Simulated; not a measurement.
## Single-point calculation, with input and output: Li7HfNb8O16 (part 1 of 2)

Li7HfNb8O16 (defect cell, 32 atoms in the cell), computed with DFT PBE, scalar-relativistic, plane waves, PAW, spin-polarised.

The structure derives from an entry of the Crystallography Open Database. Figures and captions count atoms from 1; the log counts them from 0 in places.

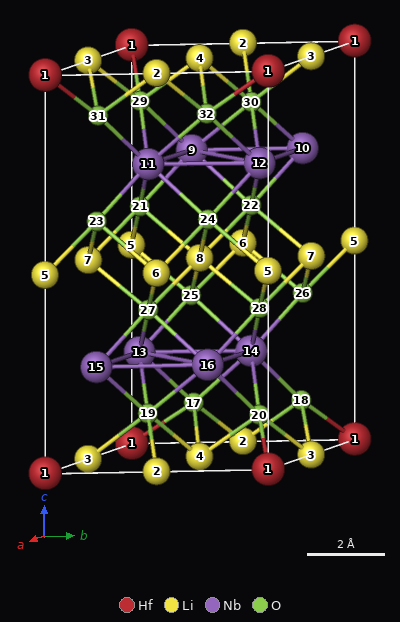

**Figure 1.** The structure as given in the input (ball-and-stick view of the cell of the calculation, seen slightly off an axis; atoms are numbered from 1 in the order of the input). An atom can appear more than once, as a periodic image.

## Input file
```yaml
crystal:
  lattice:
    - [5.842, 0.0, 0.0]
    - [-2.921, 5.05932, 0.0]
    - [0.0, 0.0, 10.459]
  atoms:
    - { symbol: Hf, position: [0.0009978853, 0.0003991181, 0.0016784505] }
    - { symbol: Li, position: [0.000948483, 0.4992619803, 0.0014430744] }
    - { symbol: Li, position: [0.4995365836, -0.0018270047, 0.0001186228] }
    - { symbol: Li, position: [0.5020648574, 0.4986437136, 0.000874291] }
    - { symbol: Li, position: [0.0007667985, -0.001120545, 0.4996133856] }
    - { symbol: Li, position: [0.0004521483, 0.4985690318, 0.4991868322] }
    - { symbol: Li, position: [0.5010611147, -0.0002393379, 0.4990307719] }
    - { symbol: Li, position: [0.5007254496, 0.4987656176, 0.4992488692] }
    - { symbol: Nb, position: [0.1683844116, 0.3345831541, 0.7463892923] }
    - { symbol: Nb, position: [0.1681541408, 0.8318818105, 0.7461991967] }
    - { symbol: Nb, position: [0.6675297357, 0.3330002794, 0.749255099] }
    - { symbol: Nb, position: [0.6658016773, 0.8319331104, 0.7462068726] }
    - { symbol: Nb, position: [0.3338684092, 0.1643775646, 0.2537382912] }
    - { symbol: Nb, position: [0.3338409614, 0.664914304, 0.2513168533] }
    - { symbol: Nb, position: [0.833263847, 0.1643804289, 0.2538104028] }
    - { symbol: Nb, position: [0.8334757606, 0.6641621332, 0.254387677] }
    - { symbol: O, position: [0.1743358504, 0.3459315359, 0.1128548721] }
    - { symbol: O, position: [0.1723603616, 0.8273114784, 0.1137844436] }
    - { symbol: O, position: [0.6671197979, 0.3311587248, 0.1230303811] }
    - { symbol: O, position: [0.6571710477, 0.827090602, 0.1140388257] }
    - { symbol: O, position: [0.3348666074, 0.1665750667, 0.619368663] }
    - { symbol: O, position: [0.3339021475, 0.666060816, 0.617014644] }
    - { symbol: O, position: [0.8338575902, 0.1665215263, 0.6194787942] }
    - { symbol: O, position: [0.8335540284, 0.665025528, 0.6192603187] }
    - { symbol: O, position: [0.1669785186, 0.3311612901, 0.3819920065] }
    - { symbol: O, position: [0.1680400766, 0.8319184451, 0.3826229153] }
    - { symbol: O, position: [0.6681036646, 0.333553725, 0.3834811343] }
    - { symbol: O, position: [0.6665833916, 0.8322358439, 0.3825873955] }
    - { symbol: O, position: [0.343127997, 0.1707541198, 0.8849585718] }
    - { symbol: O, position: [0.3343888476, 0.6665645844, 0.8765688924] }
    - { symbol: O, position: [0.8297934228, 0.1712393368, 0.8849567676] }
    - { symbol: O, position: [0.8298495761, 0.6582142763, 0.8847129792] }
magnetization:
  spin_polarized: true
basis:
  ecutwfc: 420
  fft_grid_basis: typed
kpoints:
  mp_grid: { grid: [3, 3, 1] }
hamiltonian:
  xc: pbe
  pseudopotentials: { kind: paw }
scf:
  occupations: { method: gaussian, width: 0.05 }
  n_extra_bands: 12
output:
  forces: true
  stress: false
  eigenvalues: true
  bader: false
  write_density: false
  volumetric_format: npy
  populations: true
  band_densities:
    - { e_range: [-0.25, 0.25] }
    - { e_range: [-1.2, 0.0] }
    - { e_range: [0.0, 1.2] }
  dos:
    e_range: [-30, 8]
    de: 0.02
    method: { smearing: { sigma: 0.03, scheme: gaussian } }
    projected: { site_lists: { Hf: [Hf], Li: [Li], Nb: [Nb], O: [O] } }
checkpoint:
  read: start.run
  write: ck
  compress: false
  write_wavefunctions: false
  write_every: 100000
```

Hardware: 4 threads of Arm Neoverse N1, 98 GiB of memory available, shared host.

Run as:
```bash
dft run input.yaml --threads 4 --pin off --max-ram 10240MiB --backend cpu --events-out ev --progress --plain --runs-dir out
```

## Log
```
Warning: checkpoint.read: spin seed differs: saved 9524573610b5…, current f8881658cbcc…; the loaded state replaces the seed-built initial guess (but the starting_ns of a DFT+U solve that opens without the state's occupation matrices), so the run may converge into the producing seed's basin, or, where the symmetry group that follows from this deck's starting moments and starting_ns does not hold the saved magnetisation, lose that magnetisation at its first build. Where atoms have moved since the state was saved, this difference can also decide whether moments are moved with them. A self-consistent run of this deck without the state starts from its starting moments and, under a DFT+U term, its starting_ns
scf.n_extra_bands = 12 over 124 filled bands (N_el = 247.0): the run solves 136 bands
Engine: dft, aarch64-unknown-linux-gnu
Pseudopotentials: kind: paw
Pseudopotential: Hf, paw, valence charge 26, recommended cutoff 420 eV (normal), Hf.paw
Pseudopotential: Li, paw, valence charge 3, recommended cutoff 420 eV (normal), Li.paw
Pseudopotential: Nb, paw, valence charge 13, recommended cutoff 420 eV (normal), Nb.paw
Pseudopotential: O, paw, valence charge 6, recommended cutoff 420 eV (normal), O.paw
Functional definition: PBE
  parameter kappa = 0.804
  parameter beta = 0.06672455060314922
  exchange = pbe_x(kappa = kappa, mu = beta*pi^2/3)
  correlation = pbe_c(beta = beta)
Crystal: 32 atoms, lattice volume = 309.132 Å³
Basis set: ecut = 420 eV, 6035 PW (Γ), exchange–correlation on 80×80×144 points (8 copies of the dense FFT grid, shifted against one another)
Bands: 136, of which v1, the nominal top of the filled ones, is band 124 counted from 1 (123 counted from 0)
Symmetry: 1 space group operations
Space group: P1 (ITA 1), of the structure as read, at distance tolerance 6.8e-5 Å
k-points: 5 of 9 (time reversal used)
Non-local potential: Hf, projectors of the file, l = 0: 3, l = 1: 2, l = 2: 2, l = 3: 3
Non-local potential: Li, projectors of the file, l = 0: 3, l = 1: 2, l = 2: 1
Non-local potential: Nb, projectors of the file, l = 0: 3, l = 1: 2, l = 2: 2, l = 3: 1
Non-local potential: O, projectors of the file, l = 0: 2, l = 1: 2, l = 2: 1
PAW form: soft (Blöchl's): semilocal exchange-correlation on the pseudo side does not see the compensation charge
PAW one-centre angular grid: Hf, 590 points (default); XC on 64 Gauss nodes
PAW one-centre angular grid: Li, 110 points (default); XC on 64 Gauss nodes
PAW one-centre angular grid: Nb, 590 points (default); XC on 64 Gauss nodes
PAW one-centre angular grid: O, 110 points (default); XC on 64 Gauss nodes
Initial density: read from a saved state, or passed on in memory by an earlier SCF of this step, an earlier step, the calling program or the single point that the run made first
Stability of the state it starts from, as read at its close in the collinear treatment: not read negative (Ritz values of 1 − χ₀K, real part plus size of imaginary part, from 0.90 to 1.5, by its mixing steps under no symmetry); its run was given moments
Initial wavefunctions: pseudopotential atomic-orbital guess
Functional: x = pbe(κ = 0.804, μ = 0.2195149727645171), c = pbe(β = 0.06672455060314922)
iter 1 solved again at ethr=6.15e-8 eV; its pass at ethr=3.10e-3 eV (dr2=1.52e-4 eV) is discarded
SCF iter   1: F=—  HF=-62683.668696 eV  |F-HF|=—  |Δ(HF+E_count)|=         —  Δρ=4.30e-7 (↑4.30e-7 ↓3.76e-7)  dr2=3.35e-9  dr2_m=8.96e-11  M=-0.000 μB ∫|m|=0.000 μB  β_m=0.30  ethr=6.15e-8  ⟨swp⟩=4.0  Hψ=8842  notcnv=0
eigensolver tolerance schedule: the retry pair's looser diagonalisation over-reported the residual by 45335.50 of it (diagonalisation noise at 8.87 of the residual, at the tolerance the schedule requests for it); recorded, not acted on — ethr = c·dr2/N_el stays at c = 1.0e-1
preconditioner: auto → Kerker (q_TF=auto, 2.628 Å⁻¹)  [metal: Δε(μ)=0.031 eV  Ē_g=10.739 eV  σ=0.050 eV  W_gap=0.33  n_scr=98 (ndim 8)  ℏωp=26.8 eV  f_vac=0.000  D(μ)=13.15/eV (n_scr^D=122)]
spin=Collinear: Kerker preconditioning applied to the charge; magnetization (m = ρ↑ − ρ↓) channel mixes plain (no charge-response kernel on spin).
SCF iter   2: F=—  HF=-62683.669126 eV  |F-HF|=—  |Δ(HF+E_count)|=   4.30e-4  Δρ=2.55e-7 (↑2.55e-7 ↓2.02e-7)  dr2=5.91e-10  dr2_m=7.24e-11  M=-0.000 μB ∫|m|=0.000 μB  β_m=0.38  ethr=1.36e-12  ⟨swp⟩=7.6  Hψ=5200  notcnv=0
SCF iter   3: F=-62683.669126 eV  HF=-62683.669126 eV  |F-HF|=7.28e-12  |Δ(HF+E_count)|=  7.28e-12  Δρ=1.67e-7 (↑1.67e-7 ↓1.29e-7)  dr2=9.42e-11  dr2_m=5.16e-11  M=-0.000 μB ∫|m|=0.000 μB  ethr=1.00e-12  ⟨swp⟩=1.0  Hψ=2781  notcnv=0
SCF 1 converged in 3 iterations: F = -62683.669126 eV  dr2 = 9.42e-11
  greatest PAW one-centre occupation: 1.000 electrons in one spin orbital (limit 2), on the Li atom at site 1 (counted from 0), in its partial waves of l = 0
NSCF: frozen V_eff on 5 k-points
SCF converged after 3 iterations
Stability not told: one more pass did not bear out a value that the check read (along that value's direction the trial steps together read 2.3e-1, that pass 3.2e-1); the value that it reports is 2.3e-1: no lower mode is shown, and none is ruled out
Magnetization: -0.0001 μB (123.5000 up, 123.5000 down)
Absolute magnetization: 0.0001 μB (∫|ρ↑−ρ↓|, with the PAW one-centre terms)
Spin contamination: 0.0000 ħ² per cell (⟨S²⟩ above its minimum at these occupations)
Per-site moments (μB) at R_I (Å): [(-9.149324950742394e-7, 0.8659624559071463), (-1.2195385704228782e-7, 0.8345930050621505), (-1.4035770412479877e-7, 0.8408432714731242), (-1.2363538730450415e-7, 0.8378132880509922), (8.757065516488163e-9, 0.859304139687087), (-4.1059369960978723e-8, 0.8545668459248459), (-4.035897230011687e-8, 0.8566190626516731), (-4.089809850437061e-8, 0.855131898208164), (-5.061502327611273e-6, 0.8872472287209675), (-4.85916186371885e-6, 0.8873069729673738), (-3.7649057114333812e-6, 0.8914540112150878), (-4.847509159059012e-6, 0.8868627499657252), (-5.503894276564606e-6, 0.8891554450299526), (-3.970401661626404e-6, 0.8944379186570663), (-5.42745399067826e-6, 0.8883535077321586), (-5.839792528896601e-6, 0.8867099431970709), (-7.021248578477749e-7, 0.8345930050621505), (-5.971511322097629e-7, 0.8390157938234013), (-8.415637279103194e-7, 0.8714346850226966), (-5.97177084460968e-7, 0.8418460655070841), (-4.986184199199736e-7, 0.8655609134552583), (-1.3521524189658633e-6, 0.8617998052864481), (-4.969689203937788e-7, 0.8657677872330666), (-4.7173381703100986e-7, 0.8663482668910141), (-5.428504157736111e-7, 0.859304139687087), (-5.854756643557518e-7, 0.8574786763404931), (-1.5890999005751917e-6, 0.8545668459248459), (-5.791480669970038e-7, 0.8576099024828747), (-5.972555016528507e-7, 0.8476471139564145), (-7.287336946326848e-7, 0.8735396136661626), (-6.032827678242785e-7, 0.8494143282849547), (-5.573491441742618e-7, 0.848074240933169)]
Free energy (F): -62683.669126 eV
Harris-Foulkes:  -62683.669126 eV  (|F-HF|=7.28e-12)
Internal energy: -62683.652693 eV  (E = F + TS)
E sigma→0 (E₀):  -62683.660910 eV
Entropy (-TS):   -0.016432 eV (-0.514 meV/atom)
Fermi energy:    16.206128 eV
--- Per-component energies (eV) ---
  E_band       = -1087.813377
  E_kinetic    = 6576.476270
  E_local      = -19010.542001  (includes V_loc(G=0)·N_el)
  E_nonlocal   = 242.643735
  E_hartree    = 7397.783397
  E_xc         = -2978.924920
  E_vxc        = -3599.373564  (∫ρ·V_xc dr)
  E_paw        = -34189.109706  (= ΣΔE_a)
  E_vpaw       = -92.624392  (= ΣTr[D̂ρ^β])
  E_aug_tail   = 0.039595  (compensation charges beyond the density's cutoff)
  E_ewald      = -20722.019063
  E_smearing   = -0.016432  (= −TS)
  E_closure    = 0.000000  (closes the sum)
  Σ components = -62683.669126   (vs F -62683.669126, Δ=0.00e0)
```

The run behind this (32 atoms in its input, 3 SCF iterations) took 3.6 min (wall time) on 4 threads of Arm Neoverse N1. The machine was shared with other jobs. The program was a development build.
